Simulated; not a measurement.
# C$_{12}$O: geometry relaxation (part 1 of 3)

System: C$_{12}$O (slab, 13 atoms in the cell).
Method: DFT PBE, scalar-relativistic, plane waves, PAW, PAW set soft_1, no spin polarisation.

The structure derives from a Materials Project entry. The input holds or restrains some coordinates. Forces given for the steps count only the free coordinates. Figures and captions count atoms from 1; the log counts them from 0 in places.

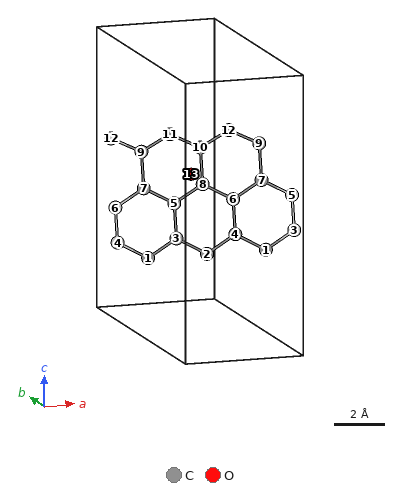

**Figure 1.** The structure as given in the input (ball-and-stick view of the cell of the calculation, with the vacuum cut short, seen slightly off an axis; neighbours outside the cell are drawn fainter; atoms are numbered from 1 in the order of the input). An atom can appear more than once, as a periodic image.

### The input
```yaml
crystal:
  lattice:
    - [4.9326910638, 0.0, 0.0]
    - [-1.2331727659, 8.7858796652, 0.0]
    - [0.0, 0.0, 20.2907138818]
  atoms:
    - { symbol: C, position: [0.0197005045, 0.0788020181, 0.197134513] }
    - { symbol: C, position: [0.5197005045, 0.0788020181, 0.197134513] }
    - { symbol: C, position: [0.2746256306, 0.0985025226, 0.2311704222] }
    - { symbol: C, position: [0.7746256306, 0.0985025226, 0.2311704222] }
    - { symbol: C, position: [0.2844758829, 0.1379035317, 0.2992422405] }
    - { symbol: C, position: [0.7844758829, 0.1379035317, 0.2992422405] }
    - { symbol: C, position: [0.0392966979, 0.1571967124, 0.3324023561] }
    - { symbol: C, position: [0.5392966979, 0.1571967124, 0.3324023561] }
    - { symbol: C, position: [0.0496769462, 0.1987212371, 0.4035397332] }
    - { symbol: C, position: [0.5496769462, 0.1987212371, 0.4035397332] }
    - { symbol: C, position: [0.3040736101, 0.2163107364, 0.4332382751] }
    - { symbol: C, position: [0.8040736101, 0.2163107364, 0.4332382751] }
    - { symbol: O, position: [0.3040736101, 0.9663107364, 0.3785226251] }
basis:
  ecutwfc: 420
kpoints:
  mp_grid: { grid: [6, 3, 1] }
hamiltonian:
  xc: pbe
  pseudopotentials: { kind: paw, paw: { folder: soft_1 } }
scf:
  occupations: { method: gaussian, width: 0.1 }
output:
  forces: true
  eigenvalues: true
  write_density: true
  write_potential: true
  elf: true
  volumetric_format: npy
relax:
  adjacent_minimum: "off"
  f_tol: 0.025
  max_steps: 16
  constraints:
    - { sites: [0, 1, 2, 3, 4, 5, 6, 7, 8, 9, 10, 11] }
    - { sites: [12], fix: xy }
efield:
  axis: 3
  dipole_correction: true
  ramp_width: 0.04
```

Launch command:
```bash
dft run input.yaml --threads 4 --pin off --max-ram 12288MiB --backend cpu --events-out ev --progress --plain --runs-dir out
```

### The program's output
```
Engine: dft, aarch64-unknown-linux-gnu
Pseudopotentials: kind: paw
Pseudopotential: C, paw, valence charge 4, recommended cutoff 420 eV (normal), [file]
Pseudopotential: O, paw, valence charge 6, recommended cutoff 420 eV (normal), [file]
Functional definition: PBE
  parameter kappa = 0.804
  parameter beta = 0.06672455060314922
  exchange = pbe_x(kappa = kappa, mu = beta*pi^2/3)
  correlation = pbe_c(beta = beta)
Crystal: 13 atoms, lattice volume = 879.360 Å³
Basis set: ecut = 420 eV, 17169 PW (Γ), exchange–correlation on 72×120×288 points (8 copies of the dense FFT grid, shifted against one another)
Bands: 40, of which v1, the nominal top of the filled ones, is band 27 counted from 1 (26 counted from 0)
Symmetry: 1 space group operations
Space group: P1 (ITA 1), of the structure as read, at distance tolerance 9.6e-5 Å
k-points: 10 of 18 (time reversal used)
Non-local potential: C, projectors of the file, l = 0: 2, l = 1: 2, l = 2: 1
Non-local potential: O, projectors of the file, l = 0: 2, l = 1: 2, l = 2: 1
PAW form: soft (Blöchl's): semilocal exchange-correlation on the pseudo side does not see the compensation charge
PAW one-centre angular grid: C, 110 points (default); XC on 64 Gauss nodes
PAW one-centre angular grid: O, 110 points (default); XC on 64 Gauss nodes
Initial wavefunctions: pseudopotential atomic-orbital guess
Functional: x = pbe(κ = 0.804, μ = 0.2195149727645171), c = pbe(β = 0.06672455060314922)
SCF iter   1: F=—  HF=-3565.544678 eV  |F-HF|=—  |Δ(HF+E_count)|=         —  Δρ=4.51e-2  dr2=1.64e1  ethr=3.10e-3  p=0.000 e·Å  D=1.24e-7 V/Å  ΔV_dip=-0.00 eV  dr2_dipole=3.11e-1  V_vac-E_F(+/−)=8.69/8.69 eV  ⟨swp⟩=9.1  Hψ=2285  notcnv=0  defer=28
efield: sawtooth ramp at fractional position 0.7952 (placed from the atoms, in the widest stretch of the axis that holds none; the zero of the levels goes with the place), width 0.0400; the density the first Hamiltonian is built on has a dipole p = 0.000 e·Å; the dipole correction subtracts the counter field D = 1.24e-7 V/Å, which shifts the + side's vacuum level by -0.00 eV against the − side's; the planar-averaged density in the ramp window peaks in size at 2.8e-7 e/Å³
preconditioner: auto → LDOS  [metal: Δε(μ)=0.065 eV  Ē_g=13.047 eV  σ=0.100 eV  W_gap=0.35  n_scr=84 (ndim 8)  ℏωp=9.1 eV  f_vac=0.769  D(μ)=13.57/eV (n_scr^D=72)  β→1.0]
SCF iter   2: F=—  HF=-3559.974304 eV  |F-HF|=—  |Δ(HF+E_count)|=    5.57e0  Δρ=1.78e-2  dr2=4.38e0  ethr=3.10e-3  p=0.019 e·Å  D=3.91e-3 V/Å  ΔV_dip=-0.08 eV  dr2_dipole=6.20e-1  V_vac-E_F(+/−)=7.18/7.26 eV  ⟨swp⟩=4.8  Hψ=1162  notcnv=0  defer=46
SCF iter   3: F=—  HF=-3560.040925 eV  |F-HF|=—  |Δ(HF+E_count)|=   6.66e-2  Δρ=1.27e-2  dr2=1.84e0  ethr=3.10e-3  p=0.052 e·Å  D=1.07e-2 V/Å  ΔV_dip=-0.22 eV  dr2_dipole=3.19e-1  V_vac-E_F(+/−)=6.85/7.07 eV  ⟨swp⟩=3.8  Hψ=838  notcnv=0  defer=45
SCF iter   4: F=—  HF=-3559.965551 eV  |F-HF|=—  |Δ(HF+E_count)|=   7.54e-2  Δρ=4.15e-3  dr2=2.94e-1  ethr=3.10e-3  p=0.022 e·Å  D=4.44e-3 V/Å  ΔV_dip=-0.09 eV  dr2_dipole=2.31e-2  V_vac-E_F(+/−)=6.72/6.81 eV  ⟨swp⟩=1.6  Hψ=374  notcnv=0  defer=46
SCF iter   5: F=—  HF=-3559.938561 eV  |F-HF|=—  |Δ(HF+E_count)|=   2.70e-2  Δρ=4.56e-3  dr2=1.62e-1  ethr=5.44e-4  p=0.006 e·Å  D=1.26e-3 V/Å  ΔV_dip=-0.03 eV  dr2_dipole=1.37e-2  V_vac-E_F(+/−)=6.54/6.57 eV  ⟨swp⟩=2.8  Hψ=444  notcnv=0  defer=45
SCF iter   6: F=—  HF=-3559.924012 eV  |F-HF|=—  |Δ(HF+E_count)|=   1.45e-2  Δρ=1.42e-3  dr2=3.13e-2  ethr=3.00e-4  p=-0.004 e·Å  D=-7.50e-4 V/Å  ΔV_dip=0.02 eV  dr2_dipole=3.18e-3  V_vac-E_F(+/−)=6.42/6.41 eV  ⟨swp⟩=1.3  Hψ=372  notcnv=0  defer=45
SCF iter   7: F=—  HF=-3559.923361 eV  |F-HF|=—  |Δ(HF+E_count)|=   6.51e-4  Δρ=6.81e-4  dr2=6.50e-3  ethr=5.79e-5  p=-0.010 e·Å  D=-1.99e-3 V/Å  ΔV_dip=0.04 eV  dr2_dipole=3.93e-4  V_vac-E_F(+/−)=6.38/6.34 eV  ⟨swp⟩=2.6  Hψ=511  notcnv=0  defer=45
SCF iter   8: F=—  HF=-3559.923282 eV  |F-HF|=—  |Δ(HF+E_count)|=   7.88e-5  Δρ=4.32e-4  dr2=1.49e-3  ethr=1.20e-5  p=-0.010 e·Å  D=-2.01e-3 V/Å  ΔV_dip=0.04 eV  dr2_dipole=1.34e-5  V_vac-E_F(+/−)=6.39/6.35 eV  ⟨swp⟩=2.1  Hψ=563  notcnv=0  defer=45
SCF iter   9: F=—  HF=-3559.923263 eV  |F-HF|=—  |Δ(HF+E_count)|=   1.84e-5  Δρ=2.86e-4  dr2=1.51e-3  ethr=2.75e-6  p=-0.009 e·Å  D=-1.79e-3 V/Å  ΔV_dip=0.04 eV  dr2_dipole=1.17e-4  V_vac-E_F(+/−)=6.40/6.36 eV  ⟨swp⟩=2.6  Hψ=476  notcnv=0  defer=46
SCF iter  10: F=—  HF=-3559.923262 eV  |F-HF|=—  |Δ(HF+E_count)|=   1.54e-6  Δρ=1.69e-4  dr2=4.38e-4  ethr=2.75e-6  p=-0.008 e·Å  D=-1.67e-3 V/Å  ΔV_dip=0.03 eV  dr2_dipole=2.03e-5  V_vac-E_F(+/−)=6.40/6.37 eV  ⟨swp⟩=1.2  Hψ=362  notcnv=0  defer=45
SCF iter  11: F=—  HF=-3559.923304 eV  |F-HF|=—  |Δ(HF+E_count)|=   4.23e-5  Δρ=5.37e-5  dr2=4.35e-5  ethr=8.11e-7  p=-0.008 e·Å  D=-1.55e-3 V/Å  ΔV_dip=0.03 eV  dr2_dipole=1.52e-6  V_vac-E_F(+/−)=6.41/6.38 eV  ⟨swp⟩=1.0  Hψ=365  notcnv=0  defer=45
SCF iter  12: F=-3559.923323 eV  HF=-3559.923321 eV  |F-HF|=2.72e-6  |Δ(HF+E_count)|=   1.64e-5  Δρ=1.74e-5  dr2=4.13e-6  ethr=2.89e-8  p=-0.007 e·Å  D=-1.53e-3 V/Å  ΔV_dip=0.03 eV  dr2_dipole=1.65e-7  V_vac-E_F(+/−)=6.41/6.38 eV  ⟨swp⟩=33.2  Hψ=5039  notcnv=0
SCF 1 converged in 12 iterations: F = -3559.923323 eV  dr2 = 4.13e-6
  greatest PAW one-centre occupation: 0.887 electrons in one spin orbital (limit 2), on the O atom at site 12 (counted from 0), in its partial waves of l = 0
relax step   1: F+E_penalty+E_count = -3559.92332333 eV  Δ(F+E_penalty+E_count) = +0.000e0 eV  max|allowed force component| = 7.238e-1 eV/Å  Δτ_max = 0.0000 Å  (12 SCF iters, dr2 threshold 1.56e-5 eV, accepted)
Initial density: handed on by an earlier stage of this run
Initial wavefunctions: those handed on with the density
iter 1 solved again at ethr=1.46e-3 eV; its pass at ethr=3.10e-3 eV (dr2=7.86e-1 eV) is discarded
SCF iter   1: F=—  HF=-3560.132568 eV  |F-HF|=—  |Δ(HF+E_count)|=         —  Δρ=9.99e-3  dr2=8.42e-1  ethr=1.46e-3  p=-0.007 e·Å  D=-1.53e-3 V/Å  ΔV_dip=0.03 eV  dr2_dipole=2.97e-2  V_vac-E_F(+/−)=6.44/6.40 eV  ⟨swp⟩=1.0  Hψ=1398  notcnv=0  defer=51
efield: sawtooth ramp at fractional position 0.7952 (handed on by an earlier solve), width 0.0400; the density the first Hamiltonian is built on has a dipole p = -0.007 e·Å; the dipole correction subtracts the counter field D = -1.53e-3 V/Å, which shifts the + side's vacuum level by +0.03 eV against the − side's; the planar-averaged density in the ramp window peaks in size at 3.5e-7 e/Å³
preconditioner: auto → LDOS  [metal: Δε(μ)=0.046 eV  Ē_g=12.103 eV  σ=0.100 eV  W_gap=0.25  n_scr=84 (ndim 8)  ℏωp=9.2 eV  f_vac=0.788  D(μ)=15.70/eV (n_scr^D=90)  β→1.0]
SCF iter   2: F=—  HF=-3560.078254 eV  |F-HF|=—  |Δ(HF+E_count)|=   5.43e-2  Δρ=4.74e-3  dr2=8.79e-2  ethr=1.46e-3  p=0.000 e·Å  D=7.97e-5 V/Å  ΔV_dip=-0.00 eV  dr2_dipole=3.30e-3  V_vac-E_F(+/−)=6.37/6.37 eV  ⟨swp⟩=1.8  Hψ=349  notcnv=0  defer=51
SCF iter   3: F=—  HF=-3560.077851 eV  |F-HF|=—  |Δ(HF+E_count)|=   4.04e-4  Δρ=1.63e-3  dr2=1.86e-2  ethr=1.63e-4  p=0.002 e·Å  D=4.16e-4 V/Å  ΔV_dip=-0.01 eV  dr2_dipole=1.57e-4  V_vac-E_F(+/−)=6.37/6.38 eV  ⟨swp⟩=2.2  Hψ=661  notcnv=0  defer=59
SCF iter   4: F=—  HF=-3560.077985 eV  |F-HF|=—  |Δ(HF+E_count)|=   1.34e-4  Δρ=4.34e-4  dr2=2.65e-3  ethr=3.44e-5  p=0.004 e·Å  D=8.80e-4 V/Å  ΔV_dip=-0.02 eV  dr2_dipole=1.72e-4  V_vac-E_F(+/−)=6.36/6.38 eV  ⟨swp⟩=1.1  Hψ=333  notcnv=0  defer=59
SCF iter   5: F=—  HF=-3560.078258 eV  |F-HF|=—  |Δ(HF+E_count)|=   2.74e-4  Δρ=2.01e-4  dr2=5.04e-4  ethr=4.91e-6  p=0.005 e·Å  D=1.13e-3 V/Å  ΔV_dip=-0.02 eV  dr2_dipole=9.51e-6  V_vac-E_F(+/−)=6.36/6.38 eV  ⟨swp⟩=1.1  Hψ=345  notcnv=0  defer=59
SCF iter   6: F=—  HF=-3560.078317 eV  |F-HF|=—  |Δ(HF+E_count)|=   5.84e-5  Δρ=1.86e-4  dr2=7.58e-4  ethr=9.34e-7  p=0.006 e·Å  D=1.27e-3 V/Å  ΔV_dip=-0.03 eV  dr2_dipole=1.19e-4  V_vac-E_F(+/−)=6.36/6.38 eV  ⟨swp⟩=1.1  Hψ=333  notcnv=0  defer=59
SCF iter   7: F=—  HF=-3560.078312 eV  |F-HF|=—  |Δ(HF+E_count)|=   4.37e-6  Δρ=9.71e-5  dr2=1.95e-4  ethr=9.34e-7  p=0.007 e·Å  D=1.34e-3 V/Å  ΔV_dip=-0.03 eV  dr2_dipole=3.04e-5  V_vac-E_F(+/−)=6.36/6.38 eV  ⟨swp⟩=1.0  Hψ=332  notcnv=0  defer=59
SCF iter   8: F=—  HF=-3560.078330 eV  |F-HF|=—  |Δ(HF+E_count)|=   1.72e-5  Δρ=4.65e-5  dr2=3.85e-5  ethr=3.62e-7  p=0.007 e·Å  D=1.37e-3 V/Å  ΔV_dip=-0.03 eV  dr2_dipole=4.42e-6  V_vac-E_F(+/−)=6.36/6.38 eV  ⟨swp⟩=1.0  Hψ=332  notcnv=0  defer=59
SCF iter   9: F=-3560.078332 eV  HF=-3560.078331 eV  |F-HF|=6.55e-7  |Δ(HF+E_count)|=   1.76e-6  Δρ=1.77e-5  dr2=3.51e-6  ethr=6.06e-8  p=0.007 e·Å  D=1.36e-3 V/Å  ΔV_dip=-0.03 eV  dr2_dipole=3.56e-9  V_vac-E_F(+/−)=6.36/6.38 eV  ⟨swp⟩=21.6  Hψ=3927  notcnv=0
SCF 2 converged in 9 iterations: F = -3560.078332 eV  dr2 = 3.51e-6
relax step   2: F+E_penalty+E_count = -3560.07833201 eV  Δ(F+E_penalty+E_count) = -1.550e-1 eV  max|allowed force component| = 1.141e0 eV/Å  Δτ_max = 0.1684 Å  (9 SCF iters, dr2 threshold 3.27e-5 eV, accepted)
iter 1 solved again at ethr=6.07e-4 eV; its pass at ethr=3.10e-3 eV (dr2=3.28e-1 eV) is discarded
SCF iter   1: F=—  HF=-3560.414757 eV  |F-HF|=—  |Δ(HF+E_count)|=         —  Δρ=1.01e-2  dr2=3.51e-1  ethr=6.07e-4  p=0.007 e·Å  D=1.36e-3 V/Å  ΔV_dip=-0.03 eV  dr2_dipole=8.07e-3  V_vac-E_F(+/−)=6.37/6.40 eV  ⟨swp⟩=1.0  Hψ=1480  notcnv=0  defer=53
efield: sawtooth ramp at fractional position 0.7952 (handed on by an earlier solve), width 0.0400; the density the first Hamiltonian is built on has a dipole p = 0.007 e·Å; the dipole correction subtracts the counter field D = 1.36e-3 V/Å, which shifts the + side's vacuum level by -0.03 eV against the − side's; the planar-averaged density in the ramp window peaks in size at 4.8e-7 e/Å³
preconditioner: auto → LDOS  [metal: Δε(μ)=0.003 eV  Ē_g=12.153 eV  σ=0.100 eV  W_gap=0.02  n_scr=84 (ndim 8)  ℏωp=9.2 eV  f_vac=0.789  D(μ)=16.88/eV (n_scr^D=104)  β→1.0]
SCF iter   2: F=—  HF=-3560.368620 eV  |F-HF|=—  |Δ(HF+E_count)|=   4.61e-2  Δρ=4.05e-3  dr2=6.65e-2  ethr=6.07e-4  p=0.015 e·Å  D=3.13e-3 V/Å  ΔV_dip=-0.06 eV  dr2_dipole=3.41e-3  V_vac-E_F(+/−)=6.31/6.38 eV  ⟨swp⟩=2.0  Hψ=628  notcnv=0  defer=53
SCF iter   3: F=—  HF=-3560.364793 eV  |F-HF|=—  |Δ(HF+E_count)|=   3.83e-3  Δρ=1.26e-3  dr2=8.38e-3  ethr=1.23e-4  p=0.016 e·Å  D=3.24e-3 V/Å  ΔV_dip=-0.07 eV  dr2_dipole=8.31e-6  V_vac-E_F(+/−)=6.32/6.38 eV  ⟨swp⟩=2.3  Hψ=663  notcnv=0  defer=65
SCF iter   4: F=—  HF=-3560.364391 eV  |F-HF|=—  |Δ(HF+E_count)|=   4.02e-4  Δρ=3.18e-4  dr2=6.28e-4  ethr=1.55e-5  p=0.018 e·Å  D=3.78e-3 V/Å  ΔV_dip=-0.08 eV  dr2_dipole=5.27e-7  V_vac-E_F(+/−)=6.31/6.38 eV  ⟨swp⟩=1.2  Hψ=373  notcnv=0  defer=65
SCF iter   5: F=—  HF=-3560.364515 eV  |F-HF|=—  |Δ(HF+E_count)|=   1.24e-4  Δρ=1.27e-4  dr2=2.09e-4  ethr=1.16e-6  p=0.020 e·Å  D=4.11e-3 V/Å  ΔV_dip=-0.08 eV  dr2_dipole=1.65e-5  V_vac-E_F(+/−)=6.30/6.39 eV  ⟨swp⟩=2.8  Hψ=593  notcnv=0  defer=65
SCF iter   6: F=-3560.364544 eV  HF=-3560.364554 eV  |F-HF|=9.83e-6  |Δ(HF+E_count)|=   3.89e-5  Δρ=7.61e-5  dr2=5.96e-5  ethr=1.51e-7  p=0.021 e·Å  D=4.38e-3 V/Å  ΔV_dip=-0.09 eV  dr2_dipole=1.97e-7  V_vac-E_F(+/−)=6.30/6.39 eV  ⟨swp⟩=20.8  Hψ=4154  notcnv=0
SCF 3 converged in 6 iterations: F = -3560.364544 eV  dr2 = 5.96e-5
relax step   3: F+E_penalty+E_count = -3560.36454402 eV  Δ(F+E_penalty+E_count) = -2.862e-1 eV  max|allowed force component| = 1.665e0 eV/Å  Δτ_max = 0.2000 Å  (6 SCF iters, dr2 threshold 8.14e-5 eV, accepted)
iter 1 solved again at ethr=3.93e-4 eV; its pass at ethr=3.10e-3 eV (dr2=2.12e-1 eV) is discarded
SCF iter   1: F=—  HF=-3560.723300 eV  |F-HF|=—  |Δ(HF+E_count)|=         —  Δρ=9.90e-3  dr2=2.24e-1  ethr=3.93e-4  p=0.021 e·Å  D=4.38e-3 V/Å  ΔV_dip=-0.09 eV  dr2_dipole=1.13e-5  V_vac-E_F(+/−)=6.31/6.40 eV  ⟨swp⟩=1.0  Hψ=1494  notcnv=0  defer=52
efield: sawtooth ramp at fractional position 0.7952 (handed on by an earlier solve), width 0.0400; the density the first Hamiltonian is built on has a dipole p = 0.021 e·Å; the dipole correction subtracts the counter field D = 4.38e-3 V/Å, which shifts the + side's vacuum level by -0.09 eV against the − side's; the planar-averaged density in the ramp window peaks in size at 4.1e-7 e/Å³
preconditioner: auto → LDOS  [metal: Δε(μ)=0.021 eV  Ē_g=12.218 eV  σ=0.100 eV  W_gap=0.12  n_scr=84 (ndim 8)  ℏωp=9.2 eV  f_vac=0.790  D(μ)=17.06/eV (n_scr^D=104)  β→1.0]
SCF iter   2: F=—  HF=-3560.709437 eV  |F-HF|=—  |Δ(HF+E_count)|=   1.39e-2  Δρ=3.09e-3  dr2=1.31e-1  ethr=3.93e-4  p=0.030 e·Å  D=6.16e-3 V/Å  ΔV_dip=-0.12 eV  dr2_dipole=2.17e-2  V_vac-E_F(+/−)=6.27/6.39 eV  ⟨swp⟩=2.0  Hψ=624  notcnv=0  defer=52
SCF iter   3: F=—  HF=-3560.702783 eV  |F-HF|=—  |Δ(HF+E_count)|=   6.65e-3  Δρ=8.08e-4  dr2=9.81e-3  ethr=2.43e-4  p=0.029 e·Å  D=5.87e-3 V/Å  ΔV_dip=-0.12 eV  dr2_dipole=3.85e-4  V_vac-E_F(+/−)=6.27/6.39 eV  ⟨swp⟩=1.2  Hψ=361  notcnv=0  defer=55
SCF iter   4: F=—  HF=-3560.704129 eV  |F-HF|=—  |Δ(HF+E_count)|=   1.35e-3  Δρ=4.73e-4  dr2=4.63e-3  ethr=1.82e-5  p=0.031 e·Å  D=6.33e-3 V/Å  ΔV_dip=-0.13 eV  dr2_dipole=7.60e-4  V_vac-E_F(+/−)=6.26/6.39 eV  ⟨swp⟩=1.9  Hψ=544  notcnv=0  defer=55
SCF iter   5: F=—  HF=-3560.704253 eV  |F-HF|=—  |Δ(HF+E_count)|=   1.24e-4  Δρ=1.19e-4  dr2=1.76e-4  ethr=8.57e-6  p=0.032 e·Å  D=6.51e-3 V/Å  ΔV_dip=-0.13 eV  dr2_dipole=1.80e-6  V_vac-E_F(+/−)=6.26/6.39 eV  ⟨swp⟩=1.0  Hψ=329  notcnv=0  defer=55
SCF iter   6: F=-3560.704287 eV  HF=-3560.704322 eV  |F-HF|=3.49e-5  |Δ(HF+E_count)|=   6.93e-5  Δρ=6.01e-5  dr2=5.95e-5  ethr=1.85e-7  p=0.032 e·Å  D=6.65e-3 V/Å  ΔV_dip=-0.13 eV  dr2_dipole=5.88e-6  V_vac-E_F(+/−)=6.25/6.39 eV  ⟨swp⟩=20.5  Hψ=4063  notcnv=0
SCF 4 converged in 6 iterations: F = -3560.704287 eV  dr2 = 5.95e-5
relax step   4: F+E_penalty+E_count = -3560.70428736 eV  Δ(F+E_penalty+E_count) = -3.397e-1 eV  max|allowed force component| = 1.646e0 eV/Å  Δτ_max = 0.2000 Å  (6 SCF iters, dr2 threshold 1.00e-4 eV, accepted)
iter 1 solved again at ethr=3.35e-4 eV; its pass at ethr=3.10e-3 eV (dr2=1.81e-1 eV) is discarded
```

Run time: the PBE relaxation behind this (13 atoms in its input) took 2.5 min of wall time on 4 threads of Arm Neoverse N1, with a peak memory of 1.3 GiB. The host was shared, so the time is rough. The program was a development build.
